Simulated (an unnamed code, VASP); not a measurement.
## InSe: VASP beside the unnamed code

One calculation is typed for both programs; each brings its own data sets and cutoff. How far apart do they land? The cell comes out of the VASP series on this material, whose earlier steps may have relaxed, scaled or displaced it; both programs get it as it stands.

Program: the unnamed code. Level of theory: plane waves, with VASP 6.6.1 beside it; relaxation of cell and atoms at LDA. Results are calculated unless marked as measured.

## 1. The structure

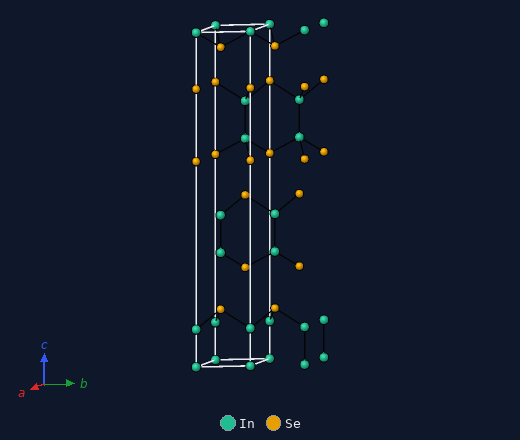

The cell as given, slightly off an axis (indium teal, selenium orange). 1×2×1 cells are drawn. This picture shows the conventional cell, with its axes. Bonds to atoms that aren't drawn are left out. Some periodic images of atoms are drawn too.

## 2. The unnamed code: relaxation of cell and atoms, LDA

The unnamed code runs on its default PAW (the set named soft_2) files.

The relaxed volume is the usual yardstick between codes: its relative difference is about their pressure difference at one cell divided by the bulk modulus.

input.yaml reads:

```yaml
crystal:
  lattice:
    - [1.9877854, 1.1476484358, 8.136439222]
    - [-1.9877854, 1.1476484358, 8.136439222]
    - [0.0, -2.2952968716, 8.136439222]
  atoms:
    - { symbol: In, position: [0.8876629988, 0.8876629988, 0.8876629988] }
    - { symbol: In, position: [0.0001179726, 0.0001179726, 0.0001179726] }
    - { symbol: Se, position: [0.1690047858, 0.1690047858, 0.1690047858] }
    - { symbol: Se, position: [0.3855142427, 0.3855142427, 0.3855142427] }
hamiltonian:
  xc: lda
  pseudopotentials: { kind: paw }
kpoints:
  mp_grid: { grid: [10, 10, 10] }
scf:
  occupations: { method: gaussian, width: 0.03 }
relax:
  f_tol: 0.01
  max_steps: 60
  cell: { stress_tol: 0.05 }
output:
  forces: true
  stress: true
```

On the command line:

```bash
> dft run input.yaml --threads 4 --pin off --max-ram 9216MiB --backend cpu --events-out ev --progress --plain --runs-dir out
```

Numbers of over 12 decimals in the logs are rounded to 6 here.

The program printed:

```text
basis.fft_grid_basis auto: the FFT boxes are laid along the combinations [[1, 0, -1], [0, 1, -1], [0, 0, 1]] of the cell's own vectors, 3.976, 3.976 and 8.454 Å long. The dense box has 27×27×60 points. Along the cell's own vectors, as sized, it would have 60×60×60, 4.94 times as many. Of the 6 symmetry operations that the crystal satisfies within crystal.symmetry.tolerance (time reversal apart; of a slab, those that  [...]
Engine: dft, aarch64-unknown-linux-gnu
Pseudopotentials: kind: paw
Pseudopotential: In, paw, valence charge 13, recommended cutoff 420 eV (normal), In.paw
Pseudopotential: Se, paw, valence charge 16, recommended cutoff 420 eV (normal), Se.paw
Functional definition: SPW92
  exchange = slater_x
  correlation = pw_c
Crystal: 4 atoms, lattice volume = 111.369 Å³
Basis set: ecut = 420 eV, 2205 PW (Γ), FFT grids on a1−a3, a2−a3, a3
Bands: 35, of which v1, the nominal top of the filled ones, is band 29 counted from 1 (28 counted from 0)
Symmetry: 6 space group operations
Space group: R3m (ITA 160), of the structure as read, at distance tolerance 4.8e-5 Å
k-points: 116 of 1000 (time reversal used)
Non-local potential: In, projectors of the file, l = 0: 2, l = 1: 2, l = 2: 2, l = 3: 2
Non-local potential: Se, projectors of the file, l = 0: 2, l = 1: 2, l = 2: 3, l = 3: 1
PAW form: soft (Blöchl's): semilocal exchange-correlation on the pseudo side does not see the compensation charge
PAW frozen core: In, regenerated for the run's functional, and the local potential with it (the file was generated under x = pbe(κ = 0.804, μ = 0.219515), c = pbe(β = 0.066725))
PAW frozen core: Se, regenerated for the run's functional, and the local potential with it (the file was generated under x = pbe(κ = 0.804, μ = 0.219515), c = pbe(β = 0.066725))
PAW one-centre angular grid: In, 590 points (default); XC on 64 Gauss nodes
PAW one-centre angular grid: Se, 590 points (default); XC on 64 Gauss nodes
Initial density: superposition of atomic densities (neutral atoms: chi_scale 0, normalization atom), corrected by the library's trained network
Initial wavefunctions: pseudopotential atomic-orbital guess
Functional: x = slater, c = lda
SCF iter   1: F=—  HF=-21682.768074 eV  |F-HF|=—  |Δ(HF+E_count)|=         —  Δρ=6.94e-3  dr2=5.75e-2  ethr=1.77e-3  ⟨swp⟩=6.8  Hψ=17716  notcnv=0
preconditioner: auto → Resta (q_TF=auto, 2.447 Å⁻¹)  ε∞=3.4  [insulator: Δε(μ)=0.178 eV  Ē_g=13.921 eV  σ=0.030 eV  W_gap=1.00  n_scr=30 (ndim 8)  ℏωp=21.7 eV  f_vac=0.064  D(μ)=0.00/eV (n_scr^D=0)  ε∞_Penn≈3.4]
SCF iter   2: F=—  HF=-21682.753709 eV  |F-HF|=—  |Δ(HF+E_count)|=   1.44e-2  Δρ=2.90e-3  dr2=5.17e-3  ethr=9.92e-5  ⟨swp⟩=3.9  Hψ=7895  notcnv=0  defer=134
SCF iter   3: F=—  HF=-21682.752583 eV  |F-HF|=—  |Δ(HF+E_count)|=   1.13e-3  Δρ=9.42e-4  dr2=7.53e-4  ethr=8.92e-6  ⟨swp⟩=2.0  Hψ=5086  notcnv=0  defer=134
SCF iter   4: F=—  HF=-21682.752490 eV  |F-HF|=—  |Δ(HF+E_count)|=   9.38e-5  Δρ=2.34e-4  dr2=5.70e-5  ethr=1.30e-6  ⟨swp⟩=2.0  Hψ=4523  notcnv=0  defer=134
SCF iter   5: F=—  HF=-21682.752491 eV  |F-HF|=—  |Δ(HF+E_count)|=   1.08e-6  Δρ=4.74e-5  dr2=2.54e-6  ethr=9.83e-8  ⟨swp⟩=3.0  Hψ=7286  notcnv=0  defer=134
SCF iter   6: F=—  HF=-21682.752492 eV  |F-HF|=—  |Δ(HF+E_count)|=   8.43e-7  Δρ=9.86e-6  dr2=1.49e-7  ethr=4.38e-9  ⟨swp⟩=2.0  Hψ=7258  notcnv=0  defer=134
SCF iter   7: F=-21682.752492 eV  HF=-21682.752492 eV  |F-HF|=7.93e-10  |Δ(HF+E_count)|=   3.19e-8  Δρ=3.82e-6  dr2=2.19e-8  ethr=1.72e-10  ⟨swp⟩=4.0  Hψ=14616  notcnv=0
SCF 1 converged in 7 iterations: F = -21682.752492 eV  dr2 = 2.19e-8
  greatest PAW one-centre occupation: 1.000 electrons in one spin orbital (limit 2), on the Se atom at site 2 (counted from 0), in its partial waves of l = 2
relax step   1: F+E_penalty+E_count = -21682.75249150 eV  Δ(F+E_penalty+E_count) = +0.000e0 eV  max|allowed force component| = 2.796e-2 eV/Å  Δτ_max = 0.0000 Å  P = -0.151 GPa  Ω = 111.369 Å³  (7 SCF iters, dr2 threshold 1.00e-7 eV, accepted)
[...]
relax step   2: F+E_penalty+E_count = -21682.75242728 eV  Δ(F+E_penalty+E_count) = +6.422e-5 eV  max|allowed force component| = 3.530e-2 eV/Å  Δτ_max = 0.0099 Å  P = +0.120 GPa  Ω = 111.187 Å³  energy of the carried Pulay correction = +3.246e-5 eV  (5 SCF iters, dr2 threshold 7.53e-8 eV, rejected (line search))
[...]
relax step   3: F+E_penalty+E_count = -21682.75269568 eV  Δ(F+E_penalty+E_count) = -2.042e-4 eV  max|allowed force component| = 8.444e-4 eV/Å  Δτ_max = 0.0013 Å  P = +0.010 GPa  Ω = 111.106 Å³  energy of the carried Pulay correction = +4.680e-5 eV  (8 SCF iters, accepted)
[...]
relax step   4: F+E_penalty+E_count = -21682.75265269 eV  Δ(F+E_penalty+E_count) = +4.300e-5 eV  max|allowed force component| = 8.480e-4 eV/Å  Δτ_max = 0.0000 Å  P = +0.011 GPa  Ω = 111.106 Å³  stress off target by 1.20e-2 GPa  SCF on the basis re-selected at this cell (its energy is not comparable with the rows above)  (4 SCF iters)
basis re-selected at this cell: Δ(F+E_penalty+E_count) = +4.300e-5 eV, ΔP = +0.000 GPa vs the last step (what re-selecting the basis moved, of the pressure what is left beyond the Pulay correction that the steps carried, after the strain that the cell walked since its last selection, with what the two solves' SCF thresholds leave and, on support functions, any second-order correction that the steps lacked; it is no m [...]
SCF converged after 4 iterations
Free energy (F): -21682.752653 eV
Harris-Foulkes:  -21682.752653 eV  (|F-HF|=3.64e-12)
Internal energy: -21682.752653 eV  (E = F + TS)
E sigma→0 (E₀):  -21682.752653 eV
Fermi energy:    7.820919 eV
--- Per-component energies (eV) ---
  E_band       = -899.728949
  E_kinetic    = 726.835716
  E_local      = -7730.683261  (includes V_loc(G=0)·N_el)
  E_nonlocal   = -437.833902
  E_hartree    = 3560.803953
  E_xc         = -634.436261
  E_vxc        = -399.424477  (∫ρ·V_xc dr)
  E_paw        = -11685.110283  (= ΣΔE_a)
  E_vpaw       = -180.229863  (= ΣTr[D̂ρ^β])
  E_aug_tail   = -0.001151  (compensation charges beyond the density's cutoff)
  E_ewald      = -5487.331262
  E_core_change = 5.003797  (= ΣΔE_core)
  E_smearing   = -0.000000  (= −TS)
  E_closure    = -0.000000  (closes the sum)
  Σ components = -21682.752653   (vs F -21682.752653, Δ=0.00e0)
--- Forces (eV/Å), atoms counted from 1 ---
  atom   1  In    -0.00000000    -0.00000000     0.00045102
  atom   2  In     0.00000000    -0.00000000    -0.00084771
  atom   3  Se     0.00000000     0.00000000     0.00067780
  atom   4  Se     0.00000000     0.00000000    -0.00027988
  max |Σ_I F_I| component: 1.23e-6 eV/Å
--- Stress (GPa, compression-positive) ---
        0.012018       0.000000       0.000000
        0.000000       0.012018      -0.000000
        0.000000      -0.000000       0.007689
  P = ⅓ Tr σ = 0.0106 GPa (0.106 kbar)
--- Relaxed structure (3 steps of the walk, 2 accepted, 1 SCFs on fresh bases) ---
  F+E_penalty+E_count = -21682.75265269 eV   max|allowed force component| = 8.480e-4 eV/Å   (the final SCF, on the basis selected at the relaxed cell)
  cell:  # Å, volume = 111.1063 Å³
    - [1.986527, 1.146922, 8.127535]
    - [-1.986527, 1.146922, 8.127535]
    - [0, -2.293844, 8.127535]
  atoms:
    - { symbol: In, position: [0.887660, 0.887660, 0.887660] }
    - { symbol: In, position: [0.000121148, 0.000121148, 0.000121148] }
    - { symbol: Se, position: [0.169058, 0.169058, 0.169058] }
    - { symbol: Se, position: [0.385460, 0.385460, 0.385460] }
```

Elapsed: 40 s, on 4 threads of Arm Neoverse V1, shared host; peak memory 0.61 GiB; 2.4 min of CPU time.

## 3. VASP: relaxation of cell and atoms, LDA

The same cell, functional (in two slightly different forms), mesh and smearing now go to VASP, with its own data sets and cutoff.

Lines of VASP's logs that name or quote its potential files are left out.

INCAR reads:

```
SYSTEM = InSe
PREC = Accurate
ENCUT = 450
EDIFF = 1E-07
NELM = 100
ISMEAR = 0
SIGMA = 0.03
LREAL = .FALSE.
ALGO = Normal
GGA = CA
NBANDS = 25
LORBIT = 11
LWAVE = .FALSE.
LCHARG = .FALSE.
KPAR = 8
IBRION = 2
NSW = 50
ISIF = 3
EDIFFG = -0.002
```

POSCAR reads:

```
InSe
1.0
    1.9877854000      1.1476484358      8.1364392220
   -1.9877854000      1.1476484358      8.1364392220
    0.0000000000     -2.2952968716      8.1364392220
In Se
2 2
Direct
    0.8876629988      0.8876629988      0.8876629988
    0.0001179726      0.0001179726      0.0001179726
    0.1690047858      0.1690047858      0.1690047858
    0.3855142427      0.3855142427      0.3855142427
```

KPOINTS reads:

```
Automatic mesh
0
Gamma
10 10 10
0 0 0
```

Potentials, in the order of the species: In_d and Se (LDA family, release 64).

On the command line:

```bash
> mpirun -np 8 vasp_std
```

The program printed:

```text
[banner, memory and clock lines left out]
running    8 mpi-ranks, on    1 nodes
 distrk:  each k-point on    1 cores,    8 groups
 distr:  one band on    1 cores,    1 groups

 POSCAR found type information on POSCAR InSe
 POSCAR found :  2 types and       4 ions
|                                                                             |
|           W    W    AA    RRRRR   N    N  II  N    N   GGGG   !!!           |
|           W    W   A  A   R    R  NN   N  II  NN   N  G    G  !!!           |
|           W    W  A    A  R    R  N N  N  II  N N  N  G       !!!           |
|           W WW W  AAAAAA  RRRRR   N  N N  II  N  N N  G  GGG   !            |
|           WW  WW  A    A  R   R   N   NN  II  N   NN  G    G                |
|           W    W  A    A  R    R  N    N  II  N    N   GGGG   !!!           |
|                                                                             |
|     For optimal performance we recommend to set                             |
|       NCORE = 2 up to number-of-cores-per-socket                            |
|     NCORE specifies how many cores store one orbital (NPAR=cpu/NCORE).      |
|     This setting can greatly improve the performance of VASP for DFT.       |
|     The default, NCORE=1 might be grossly inefficient on modern             |
|     multi-core architectures or massively parallel machines. Do your        |
|     Unfortunately you need to use the default for GW and RPA                |
|     calculations (for HF NCORE is supported but not extensively tested      |
|     yet).                                                                   |
|                                                                             |

 LDA part: xc-table for (Slater(with rela. corr.)+CA(PZ))
 , standard interpolation
 POSCAR, INCAR and KPOINTS ok, starting setup
 FFT: planning ... GRIDC
 FFT: planning ... GRID_SOFT
 FFT: planning ... GRID
 WAVECAR not read
 entering main loop
       N       E                     dE             d eps       ncg     rms          rms(c)
DAV:   1     0.318333237772E+03    0.31833E+03   -0.16144E+04  5800   0.154E+03
DAV:   2     0.186252899378E+02   -0.29971E+03   -0.29340E+03  6000   0.380E+02
DAV:   3    -0.157166429433E+02   -0.34342E+02   -0.33781E+02  7447   0.144E+02
DAV:   4    -0.171055725596E+02   -0.13889E+01   -0.13864E+01  6700   0.313E+01
DAV:   5    -0.171692738995E+02   -0.63701E-01   -0.63695E-01  9355   0.617E+00    0.714E+00
DAV:   6    -0.167213955126E+02    0.44788E+00   -0.93315E-01  7874   0.159E+01    0.436E+00
DAV:   7    -0.166781268948E+02    0.43269E-01   -0.34228E-01  7815   0.431E+00    0.109E+00
DAV:   8    -0.166725956673E+02    0.55312E-02   -0.28791E-02  8874   0.197E+00    0.588E-01
DAV:   9    -0.166717553434E+02    0.84032E-03   -0.46272E-03  6895   0.441E-01    0.142E-01
DAV:  10    -0.166717674461E+02   -0.12103E-04   -0.28811E-04  9006   0.135E-01    0.800E-02
DAV:  11    -0.166717792165E+02   -0.11770E-04   -0.57139E-05  7665   0.813E-02    0.179E-02
DAV:  12    -0.166717758281E+02    0.33884E-05   -0.10454E-05  8576   0.356E-02    0.128E-02
DAV:  13    -0.166717761627E+02   -0.33467E-06   -0.18825E-06  7772   0.837E-03    0.753E-03
DAV:  14    -0.166717762282E+02   -0.65465E-07   -0.50509E-07  5947   0.101E-02
   1 F= -.16671776E+02 E0= -.16671776E+02  d E =-.166718E+02
 curvature:   0.00 expect dE= 0.000E+00 dE for cont linesearch  0.000E+00
 trial: gam= 0.00000 g(F)=  0.182E-07 g(S)=  0.908E-06 ort = 0.000E+00 (trialstep = 0.100E+01)
 search vector abs. value=  0.926E-06
 reached required accuracy - stopping structural energy minimisation
```

From OUTCAR (step 3):

```text
ion  position               nearest neighbor table
   1  0.888  0.888  0.888-   3 2.62   3 2.62   3 2.62   2 2.74
   2  0.000  0.000  0.000-   4 2.62   4 2.62   4 2.62   1 2.74
   3  0.169  0.169  0.169-   1 2.62   1 2.62   1 2.62
   4  0.386  0.386  0.386-   2 2.62   2 2.62   2 2.62

  LATTYP: Found a trigonal (rhomboedric) cell.
 ALAT       =     8.4539949694
 COS(alpha) =     0.8894280373

 Subroutine GETGRP returns: Found  6 space group operations
 (whereof  6 operations were pure point group operations)

The static configuration has the point symmetry C_3v.

 Found    116 irreducible k-points:

   k-points           NKPTS =    116   k-points in BZ     NKDIM =    116   number of bands    NBANDS=     25

   dimension x,y,z NGX =    60 NGY =   60 NGZ =   60
   dimension x,y,z NGXF=   120 NGYF=  120 NGZF=  120

   ENCUT  =  450.0 eV  33.07 Ry    5.75 a.u.  14.62 14.62 14.62*2*pi/ulx,y,z

   NELECT =      38.0000    total number of electrons

 k-points in reciprocal lattice and weights: Automatic mesh
   0.00000000  0.00000000  0.00000000       0.001
   0.10000000  0.00000000  0.00000000       0.006
   0.20000000  0.00000000  0.00000000       0.006
   0.30000000 -0.00000000 -0.00000000       0.006
   0.40000000  0.00000000  0.00000000       0.006
   0.50000000  0.00000000  0.00000000       0.003
   0.10000000  0.10000000  0.00000000       0.006
   0.20000000  0.10000000 -0.00000000       0.012
   0.30000000  0.10000000  0.00000000       0.012
[...]
-0.40000000  0.50000000  0.40000000       0.006
   0.50000000  0.50000000  0.50000000       0.001

 average (electrostatic) potential at core
       1 -96.2397       2 -96.2418       3 -59.9142       4 -59.9145

 E-fermi :   4.6243

 k-point     1 :       0.0000    0.0000    0.0000
  band No.  band energies     occupation
    ...
     15       2.7158      2.00000
     16       3.0554      2.00000
     17       3.0554      2.00000
     18       3.2278      2.00000
     19       3.2278      2.00000
     20       6.2299      0.00000
     21       6.4461      0.00000
     22       8.7047      0.00000
     23       8.7047      0.00000
     24       9.5233      0.00000
    ...

 k-point     2 :       0.1000    0.0000    0.0000
  band No.  band energies     occupation
    ...
     15       2.2356      2.00000
     16       2.8344      2.00000
     17       2.9126      2.00000
     18       3.1202      2.00000
     19       3.2347      2.00000
     20       6.4465      0.00000
     21       6.9738      0.00000
     22       8.1603      0.00000
     23       8.8088      0.00000
     24       9.3186      0.00000
    ...

 k-point     3 :       0.2000    0.0000    0.0000
  band No.  band energies     occupation
    ...
     15       1.2059      2.00000
     16       2.5499      2.00000
     17       2.5962      2.00000
     18       2.8388      2.00000
     19       3.3646      2.00000
     20       6.5711      0.00000
     21       6.8050      0.00000
     22       8.3218      0.00000
     23       8.6680      0.00000
     24       9.0161      0.00000
    ...

  Total        0.0061095      0.0061095     -0.0007761      0.0000000      0.0000000      0.0000000
  in kB        0.0878928      0.0878928     -0.0111646      0.0000000      0.0000000      0.0000000
  external PRESSURE =       0.0548736 kB  Pullay stress =       0.0000000 kB

  energy-cutoff  :      450.00
  volume of cell :      111.37
      direct lattice vectors                 reciprocal lattice vectors
     1.987785400  1.147648436  8.136439222     0.251536207  0.145224497  0.040967962
    -1.987785400  1.147648436  8.136439222    -0.251536207  0.145224497  0.040967962
     0.000000000 -2.295296872  8.136439222     0.000000000 -0.290448994  0.040967962

 POSITION                                       TOTAL-FORCE (eV/Angst)
 -----------------------------------------------------------------------------------
      0.00000      0.00000     21.66725         0.000000     -0.000000     -0.000219
      0.00000      0.00000      0.00288         0.000000      0.000000     -0.000006
      0.00000      0.00000      4.12529         0.000000     -0.000000      0.000503
      0.00000      0.00000      9.41014         0.000000     -0.000000     -0.000278
 -----------------------------------------------------------------------------------
    total drift:                                0.000000      0.000000     -0.000373

  FREE ENERGIE OF THE ION-ELECTRON SYSTEM (eV)
  ---------------------------------------------------
  free  energy   TOTEN  =       -16.6717762282 eV

  energy  without entropy=      -16.6717762279  energy(sigma->0) =      -16.67177623

 reached required accuracy - stopping structural energy minimisation

 total charge
# of ion       s       p       d       tot
------------------------------------------
    1        0.875   0.707   9.884  11.466
    2        0.876   0.704   9.884  11.464
    3        1.479   2.334   0.026   3.839
    4        1.480   2.333   0.025   3.838
--------------------------------------------------
tot          4.710   6.078  19.820  30.607

[... 3 further parts left out ...]
```

CONTCAR:

```
InSe
   1.00000000000000
     1.9877853999999999    1.1476484358000001    8.1364392219999999
    -1.9877853999999999    1.1476484358000001    8.1364392219999999
     0.0000000000000000   -2.2952968716000002    8.1364392219999999
  In              Se
     2     2
Direct
     0.8876629988000033    0.8876629988000033    0.8876629988000033
     0.0001179726000018    0.0001179726000018    0.0001179726000018
     0.1690047857999986    0.1690047857999986    0.1690047857999986
     0.3855142426999976    0.3855142426999976    0.3855142426999976
```

## 4. Side by side

Known differences besides the PAW data sets themselves: the two LDA forms differ slightly; both relaxations stop at a tolerance, which leaves soft axes loose, and VASP keeps its plane-wave basis; the data sets hold 58 valence electrons in the unnamed code (default PAW (the set named soft_2) files) and 38 in VASP; the cutoff is 420 eV in the unnamed code and 450 eV in VASP; the unnamed code makes its cores anew for this functional, VASP keeps those of its LDA data sets; the unnamed code adds a Pulay correction to the stress that steers its cell, VASP none. Total energies have different zeros and are not compared.

The two programs side by side:

```
                                         quantity  unnamed   VASP  difference
                                      volume (Å³)  111.11  111.37     -0.24 %
edge a after relaxation, in the typed setting (Å)   8.445   8.454     -0.11 %
```

The walks stopped with 0.01 GPa left in the unnamed code and 0.01 GPa in VASP; each walk ends within a tolerance, so the volume difference is uncertain by about these residues over the bulk modulus, most in soft cells.

## 5. Results

```
difference in volume (relaxation of cell and atoms, LDA) : -0.24 %
```

**Reading.** The difference in volume is -0.24 % (relaxation of cell and atoms, LDA), within the 1.2 % picked in this series as the mark of a large difference, as far as the stopping tolerances let one tell. How closely two codes agree says nothing of how well the functional describes the real material.

[Lines on the potential files, build, host, timing and source positions are cut from VASP's logs without a mark.]

[Logs are printed without paths, hosts, clocks, repeated set-up lines and the standing remarks that a program may print on its own settings, such as how far it seeks lower states.]

[Hosts, paths, dates, database ids (printed as entryN), source tags and the programs' standing remarks are cut or masked in the printed files.]
